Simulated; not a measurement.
# Single-point calculation of Cs$_{3}$Sb

The run: single-point calculation of Cs$_{3}$Sb (Fm-3m, 4 atoms in the cell). Method and program: DFT, r2SCAN, PAW with the program's default frozen-core files, scalar-relativistic; levels at fixed fractional wave vectors of a strained or displaced cell, no spin polarisation.

The structure derives from a Materials Project entry. It belongs to a series of runs on one base structure; here: under 7 GPa. Figures and captions count atoms from 1; the log counts them from 0 in places.

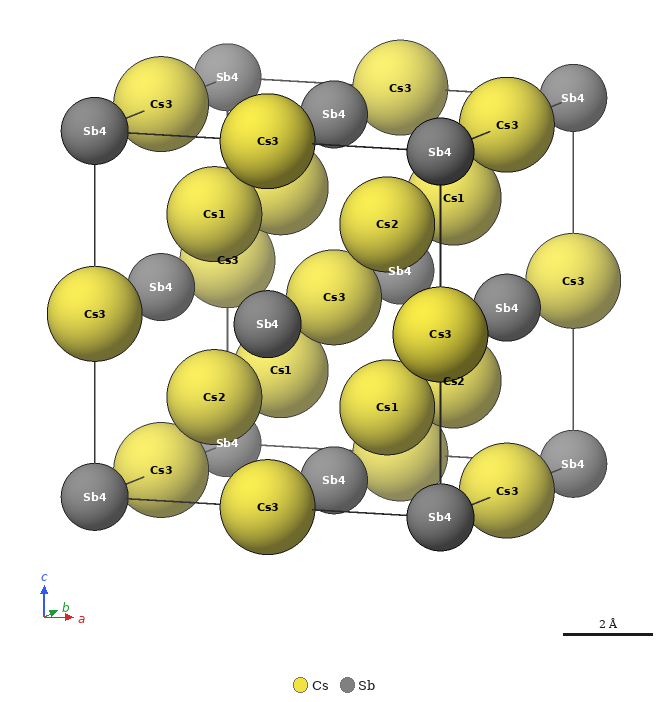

**Figure 1.** The structure as given in the input (spheres-only view of the cell 4 times as large as that of the calculation, set on its symmetry axes, seen slightly off an axis; atoms are numbered from 1 in the order of the input).

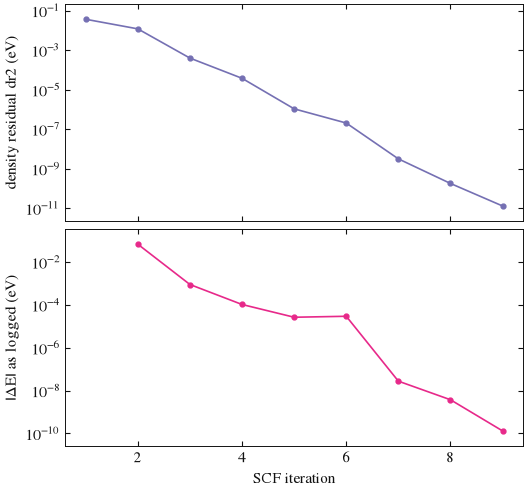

**Figure 2.** Convergence of the self-consistent field: density residual dr2 and size of the energy change against the SCF iteration. The residual falls at every step.

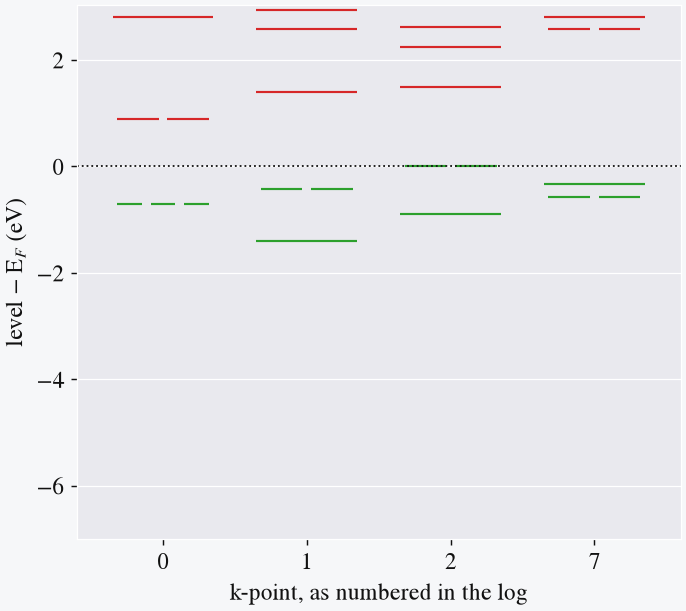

**Figure 3.** Kohn–Sham levels near the Fermi level (dotted) at the few k-points that the log prints; levels within 0.02 eV of each other stand side by side. Among these points the highest filled and lowest empty levels are 0.89 eV apart, which is the gap on the mesh.

The input that produced these results follows, with the program's output.

**Input file**
```yaml
crystal:
  lattice:
    - [4.17798608999, 4.17798608999, 0.0]
    - [-4.17798608999, 4.17798608999, 0.0]
    - [0.0, 4.17798608999, 4.17798608999]
  atoms:
    - { symbol: Cs, position: [0.75, 0.25, 0.5] }
    - { symbol: Cs, position: [0.25, 0.75, 0.5] }
    - { symbol: Cs, position: [0.5, 0.5, 0.0] }
    - { symbol: Sb, position: [0.0, 0.0, 0.0] }
kpoints:
  mp_grid: { grid: [4, 4, 4] }
scf:
  occupations: { method: fixed }
  convergence: { dr2_threshold: 1.0e-10 }
hamiltonian:
  xc: r2scan
  pseudopotentials: { kind: paw }
output:
  forces: true
  stress: true
  eigenstates:
    kpoints:
      - [0.0, 0.0, 0.0]
      - [-0.5, 0.5, 0.0]
      - [-0.5, -0.5, -0.5]
      - [0.0, 0.0, -0.5]
      - [0.0, -0.5, -0.5]
      - [0.0, 0.5, 0.0]
      - [-0.5, 0.0, 0.0]
      - [-0.5, 0.0, -0.5]
  eigenvalues: true
```

Launched with:
```bash
dft run input.yaml --threads 1 --pin off --max-ram 3072MiB --backend cpu --events-out ev --progress --plain --runs-dir out
```

**Log**
```
Engine: dft, aarch64-unknown-linux-gnu
Pseudopotentials: kind: paw
Pseudopotential: Cs, paw, valence charge 9, recommended cutoff 500 eV (meta_gga), Cs.paw
Pseudopotential: Sb, paw, valence charge 15, recommended cutoff 500 eV (meta_gga), Sb.paw
Functional definition: r2SCAN
  parameter k0 = 0.174
  parameter k1 = 0.065
  parameter a1 = 4.9479
  exchange = r2scan_x(k0 = k0, k1 = k1, a1 = a1)
  correlation = r2scan_c
Crystal: 4 atoms, lattice volume = 145.858 Å³
Basis set: ecut = 500 eV, 3719 PW (Γ), exchange–correlation on 180×180×180 points (64 copies of the dense FFT grid, shifted against one another)
Bands: 26, of which v1, the nominal top of the filled ones, is band 21 counted from 1 (20 counted from 0)
Symmetry: 48 space group operations
Space group: Fm-3m (ITA 225), of the structure as read, at distance tolerance 5.3e-5 Å
k-points: 8 of 64
Non-local potential: Cs, projectors of the file, l = 0: 3, l = 1: 2, l = 2: 2, l = 3: 2
Non-local potential: Sb, projectors of the file, l = 0: 2, l = 1: 2, l = 2: 2, l = 3: 2
PAW form: soft (Blöchl's): semilocal exchange-correlation on the pseudo side does not see the compensation charge
PAW frozen core: Cs, regenerated for the run's functional (the file was generated under x = pbe(κ = 0.804, μ = 0.2195149727645171), c = pbe(β = 0.06672455060314922))
PAW frozen core: Sb, regenerated for the run's functional (the file was generated under x = pbe(κ = 0.804, μ = 0.2195149727645171), c = pbe(β = 0.06672455060314922))
PAW one-centre angular grid: Cs, 302 points (default); XC on 160 Gauss nodes
PAW one-centre angular grid: Sb, 590 points (default); XC on 160 Gauss nodes
Initial density: superposition of atomic densities (neutral atoms: chi_scale 0, normalization atom), corrected by the library's trained network
Initial wavefunctions: pseudopotential atomic-orbital guess
Functional: x = r2scan, c = r2scan; τ floored in thin density (d = 2e-4 eV/Å³)
SCF iter   1: F=—  HF=-23558.105980 eV  |F-HF|=—  |Δ(HF+E_count)|=         —  Δρ=4.28e-3  dr2=3.61e-2  dr2_τ=4.98e-3  ethr=1.77e-3  ⟨swp⟩=6.8  Hψ=900  notcnv=0  defer=21
preconditioner: auto → Resta (q_TF=auto, 2.217 Å⁻¹)  ε∞=3.2  [insulator: Δε(μ)=0.908 eV  Ē_g=10.677 eV  n_scr=26 (ndim 8)  ℏωp=15.7 eV  f_vac=0.000  ε∞_Penn≈3.2]
SCF iter   2: F=—  HF=-23558.173586 eV  |F-HF|=—  |Δ(HF+E_count)|=   6.76e-2  Δρ=2.50e-3  dr2=1.18e-2  dr2_τ=3.43e-4  ethr=8.60e-5  ⟨swp⟩=2.8  Hψ=414  notcnv=0  defer=23
SCF iter   3: F=—  HF=-23558.172696 eV  |F-HF|=—  |Δ(HF+E_count)|=   8.90e-4  Δρ=4.22e-4  dr2=3.92e-4  dr2_τ=2.13e-5  ethr=2.81e-5  ⟨swp⟩=3.0  Hψ=311  notcnv=0  defer=23
SCF iter   4: F=—  HF=-23558.172800 eV  |F-HF|=—  |Δ(HF+E_count)|=   1.04e-4  Δρ=1.54e-4  dr2=3.72e-5  dr2_τ=1.25e-6  ethr=9.32e-7  ⟨swp⟩=2.0  Hψ=336  notcnv=0  defer=23
SCF iter   5: F=—  HF=-23558.172826 eV  |F-HF|=—  |Δ(HF+E_count)|=   2.64e-5  Δρ=2.92e-5  dr2=1.06e-6  dr2_τ=4.80e-8  ethr=8.86e-8  ⟨swp⟩=2.0  Hψ=328  notcnv=0  defer=21
SCF iter   6: F=—  HF=-23558.172856 eV  |F-HF|=—  |Δ(HF+E_count)|=   2.93e-5  Δρ=9.37e-6  dr2=2.03e-7  dr2_τ=2.86e-9  ethr=2.52e-9  ⟨swp⟩=2.0  Hψ=372  notcnv=0  defer=13
SCF iter   7: F=—  HF=-23558.172856 eV  |F-HF|=—  |Δ(HF+E_count)|=   2.75e-8  Δρ=1.38e-6  dr2=3.12e-9  dr2_τ=1.00e-10  ethr=4.84e-10  ⟨swp⟩=2.0  Hψ=368  notcnv=0  defer=13
SCF iter   8: F=—  HF=-23558.172856 eV  |F-HF|=—  |Δ(HF+E_count)|=   3.73e-9  Δρ=3.79e-7  dr2=1.78e-10  dr2_τ=2.37e-11  ethr=7.43e-12  ⟨swp⟩=2.0  Hψ=328  notcnv=0  defer=13
SCF iter   9: F=-23558.172856 eV  HF=-23558.172856 eV  |F-HF|=0.00e0  |Δ(HF+E_count)|=  1.31e-10  Δρ=8.36e-8  dr2=1.29e-11  dr2_τ=2.37e-13  ethr=1.00e-12  ⟨swp⟩=12.9  Hψ=1296  notcnv=0
SCF 1 converged in 9 iterations: F = -23558.172856 eV  dr2 = 1.29e-11
  greatest PAW one-centre occupation: 0.993 electrons in one spin orbital (limit 2), on the Sb atom at site 3 (counted from 0), in its partial waves of l = 2
NSCF: frozen V_eff on 8 k-points
SCF converged after 9 iterations
Free energy (F): -23558.172856 eV
Harris-Foulkes:  -23558.172856 eV  (|F-HF|=0.00e0)
Internal energy: -23558.172856 eV  (E = F + TS)
E sigma→0 (E₀):  -23558.172856 eV
Fermi energy:    8.968485 eV
--- Per-component energies (eV) ---
  E_band       = -239.855693
  E_kinetic    = 645.301808
  E_local      = -2329.752031  (includes V_loc(G=0)·N_el)
  E_nonlocal   = 452.578232
  E_hartree    = 1029.149470
  E_xc         = -621.011657
  E_vxc        = -523.058089  (∫ρ·V_xc dr)
  E_paw        = -19883.630446  (= ΣΔE_a)
  E_vpaw       = -569.217593  (= ΣTr[D̂ρ^β])
  E_aug_tail   = -0.000001  (compensation charges beyond the density's cutoff)
  E_vtau       = 25.992928  (kinetic-family band-sum trace: ∫τ·v_τ [+ j·A + Jᵃ·Aᵃ] dr)
  E_ewald      = -2851.463906
  E_core_change = 0.655675  (= ΣΔE_core)
  E_smearing   = -0.000000  (= −TS)
  E_closure    = 0.000000  (closes the sum)
  Σ components = -23558.172856   (vs F -23558.172856, Δ=0.00e0)
--- Forces (eV/Å), atoms counted from 1 ---
  atom   1  Cs    -0.00000000     0.00000000    -0.00000000
  atom   2  Cs     0.00000000     0.00000000     0.00000000
  atom   3  Cs    -0.00000000     0.00000000     0.00000000
  atom   4  Sb    -0.00000000     0.00000000     0.00000000
  max |Σ_I F_I| component: 3.47e-18 eV/Å
--- Stress (GPa, compression-positive) ---
        7.001524      -0.000000      -0.000000
        0.000000       7.001524       0.000000
       -0.000000      -0.000000       7.001524
  P = ⅓ Tr σ = 7.0015 GPa (70.015 kbar)
--- Band table (eV; the first three rows and the last of 8) ---
  k-point 0: bands = ["-18.5456", "-18.5456", "-18.5456", "-18.5380", "-18.5380", "-15.2692", "-14.1508", "-14.1035", "-2.0127", "-2.0127", "-2.0127", "-1.1771", "-1.1771", "-1.1771", "-0.2378", "-0.2378", "-0.2378", "1.1945", "8.2617", "8.2617", "8.2617", "9.8601", "9.8601", "11.7701", "13.4009", "13.4009"]
  k-point 1: bands = ["-18.5460", "-18.5455", "-18.5455", "-18.5380", "-18.5379", "-15.2052", "-14.1961", "-14.1365", "-2.2994", "-2.2994", "-1.9238", "-1.0386", "-0.8777", "-0.8777", "-0.7986", "-0.1799", "-0.1799", "1.7196", "7.5684", "8.5441", "8.5441", "10.3503", "11.5339", "11.9072", "12.8474", "12.8474"]
  k-point 2: bands = ["-18.5464", "-18.5454", "-18.5454", "-18.5381", "-18.5379", "-15.1341", "-14.2481", "-14.1689", "-2.5078", "-2.5078", "-1.6952", "-1.6907", "-0.4752", "-0.4752", "-0.3725", "-0.3156", "-0.3156", "1.8316", "8.0650", "8.9685", "8.9685", "10.4609", "11.2060", "11.5802", "12.0364", "12.0364"]
  k-point 7: bands = ["-18.5459", "-18.5459", "-18.5454", "-18.5380", "-18.5379", "-15.1341", "-14.2089", "-14.2089", "-2.6370", "-2.1376", "-2.1376", "-1.3085", "-0.6176", "-0.4343", "-0.4146", "-0.3716", "-0.3716", "1.8864", "8.3899", "8.3899", "8.6290", "11.5498", "11.5498", "11.7722", "12.2405", "12.3263"]
```

**Key numbers**

```csv
quantity,value
outcome,converged
space group (tolerance 0.01 Å),Fm-3m (225)
electrons treated,42
free energy,−23558.1729 eV
Fermi energy,8.968 eV
gap on the k-point mesh,0.89 eV
pressure,7.00 GPa
largest force (length of the vector),under 0.001 eV/Å
hardware,"1 thread of Arm Neoverse V2, 24 GiB of memory available, shared host"
wall time,9 s
peak memory,0.77 GiB
```

**Notes**

The cell is under a pressure of 7.0 GPa at this level, so it is not at its equilibrium volume.
